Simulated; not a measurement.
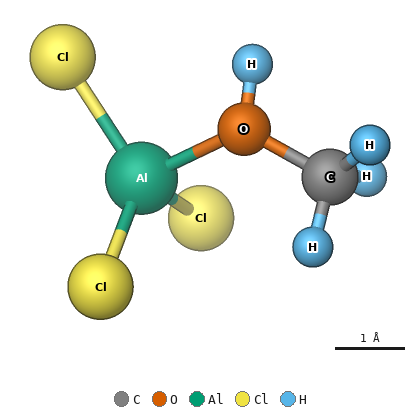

**Figure 1.** The structure (ball-and-stick view, seen at a tilt). Sticks mark near contacts. Bond lengths as drawn: Al–Cl 2.10 to 2.11 Å, Al–O 1.91 Å, C–H 1.09 Å, C–O 1.44 Å and H–O 0.96 Å.

## Run report: CH$_{4}$AlCl$_{3}$O (charge +3), single-point calculation

- system: CH$_{4}$AlCl$_{3}$O, charge +3, multiplicity 2
- method: UKS wB97M-V/STO-3G

Some settings of this run were made unusual or wrong on purpose. The geometry comes from this level: PBE0-D4/def2-TZVP.

Input
```yaml
crystal:
  periodic: [false, false, false]
  atoms:
    - {symbol: C, position_ang: [0.410675, -1.141486, 0.797423]}
    - {symbol: O, position_ang: [0.701486, -0.011073, -0.048757]}
    - {symbol: Al, position_ang: [-0.643288, 1.204609, -0.658440]}
    - {symbol: Cl, position_ang: [-2.116233, -0.101383, -1.419052]}
    - {symbol: Cl, position_ang: [0.538384, 2.201652, -2.092337]}
    - {symbol: Cl, position_ang: [-1.168670, 2.206730, 1.112088]}
    - {symbol: H, position_ang: [1.342501, -1.508515, 1.224433]}
    - {symbol: H, position_ang: [-0.101106, -1.915075, 0.225895]}
    - {symbol: H, position_ang: [-0.237542, -0.768342, 1.586901]}
    - {symbol: H, position_ang: [1.356892, -0.218418, -0.725155]}
basis:
  gaussian: {orbitals: STO-3G, nuclear_model: gaussian}
total_charge: 3
magnetization: {spin_polarized: true, initial_magnetization: 1}
hamiltonian: {xc: {name: wB97M-V}}
scf: {lower_state_search: light}
output: {forces: true}
```

Launched with:
```bash
dft run in.yaml --threads 4 --pin off --events-out ev --progress --plain --max-ram 11315MiB
```

Log
```
Functional definition: wB97M-V
  name "wB97M-V"
  cite "Mardirossian & Head-Gordon, J. Chem. Phys. 144, 214110 (2016) doi:10.1063/1.4952647"
  cite "Becke, J. Chem. Phys. 107, 8554 (1997) doi:10.1063/1.475007"
  cite "Vydrov & Van Voorhis, J. Chem. Phys. 133, 244103 (2010) doi:10.1063/1.3521275"
  # Of w^i u^j: cxij and so on, Table III.
  parameter omega = 0.3/bohr
  parameter cx = 0.15
  parameter cx01 = 1.007
  parameter cx10 = 0.259
  parameter css00 = 0.443
  parameter css04 = -1.437
  parameter css10 = -4.535
  parameter css20 = -3.390
  parameter css43 = 4.278
  parameter cos00 = 1.000
  parameter cos10 = 1.358
  parameter cos20 = 2.924
  parameter cos21 = -8.812
  parameter cos60 = -1.390
  parameter cos61 = 9.142
  parameter b = 6.0
  parameter c = 0.01
  gx(w, u) = 1 - cx + cx01*u + cx10*w
  gss(w, u) = css00 + css04*u^4 + css10*w + css20*w^2 + css43*w^4*u^3
  gos(w, u) = cos00 + cos10*w + (cos20 + cos21*u)*w^2 + (cos60 + cos61*u)*w^6
  exchange = spin_sum(e_x_unif_sr(omega)*gx(b97_w, b97_u_x)) + cx*exact_x_sr(omega) + exact_x_lr(omega)
  correlation = spin_sum(e_c_pw_mod_same_spin*gss(b97_w, b97_u_same))
      + integral(e_c_pw_mod_opposite_spin*gos(b97_w_opposite, b97_u_opposite)) + vv10(b, c)
588 factors; integrals over basis functions are off by at most 4.3e-5 eV
213 factors; integrals over basis functions are off by at most 1.3e-6 eV
mean field evaluation 1: about -46737.3280 eV, gradient 2.9e1 eV
mean field evaluation 2: about -46727.4598 eV, gradient 4.3e1 eV
mean field evaluation 4: about -46747.7074 eV, gradient 1.4e1 eV
mean field evaluation 8: about -46751.3593 eV, gradient 1.6e0 eV
mean field evaluation 16: about -46751.4780 eV, gradient 1.0e-1 eV
mean field evaluation 32: about -46751.5508 eV, gradient 6.5e-3 eV
mean field evaluation 64: about -46751.4193 eV, gradient 5.7e-2 eV
mean field evaluation 96: about -46751.4607 eV, gradient 7.9e-2 eV
mean field evaluation 128: about -46751.5329 eV, gradient 1.5e-1 eV
mean field -46751.55083734 eV, -1718.0878039327 hartree, gradient 3.6e-6 eV, S^2 1.753105; 10 other end points of the search recorded, 0 dependent functions left out
the calculation of the forces begins
reference -46751.55086463 eV, -1718.0878049357 hartree; 40, 39 occupied and 10, 11 virtual orbitals, 588 factors
Total energy: -46751.55086463 eV, -1718.0878049357 hartree
Atom 0 at     0.410675    -1.141486     0.797423 Å, force    -0.548207    -0.404638     1.237566 eV/Å
Atom 1 at     0.701486    -0.011073    -0.048757 Å, force    -3.591989     3.399553    -0.304464 eV/Å
Atom 2 at    -0.643288     1.204609    -0.658440 Å, force     1.897724    -2.573750     0.447600 eV/Å
Atom 3 at    -2.116233    -0.101383    -1.419052 Å, force    -1.469101    -1.056216    -0.800378 eV/Å
Atom 4 at     0.538384     2.201652    -2.092337 Å, force     1.401459     1.611163    -2.052728 eV/Å
Atom 5 at    -1.168670     2.206730     1.112088 Å, force    -0.964532     1.825327     2.829819 eV/Å
Atom 6 at     1.342501    -1.508515     1.224433 Å, force     1.117403    -0.623680     0.331879 eV/Å
Atom 7 at    -0.101106    -1.915075     0.225895 Å, force    -0.250392    -1.181367    -0.554907 eV/Å
Atom 8 at    -0.237542    -0.768342     1.586901 Å, force    -0.502351     0.107841     0.801650 eV/Å
Atom 9 at     1.356892    -0.218418    -0.725155 Å, force     2.909985    -1.104235    -1.936038 eV/Å
Dipole moment:     0.500238    -0.332883     0.168583 e Å
```

Outcome

```tsv
quantity	value
outcome	converged
total energy	−46751.5509 eV
⟨S²⟩	1.753
SCF solution under orbital rotations	stable
largest force (length of the vector)	4.955 eV/Å
hardware	4 threads of Arm Neoverse V2, 23 GiB of memory available, shared host
wall time	62 s (CPU time 4 min)
peak memory	0.51 GiB
```

The input was spoiled on purpose: charge. The program still converged, but the numbers can't be taken as results for the intended system. ⟨S²⟩ is 1.75 against 0.75 for a pure state: the solution is spin-contaminated.
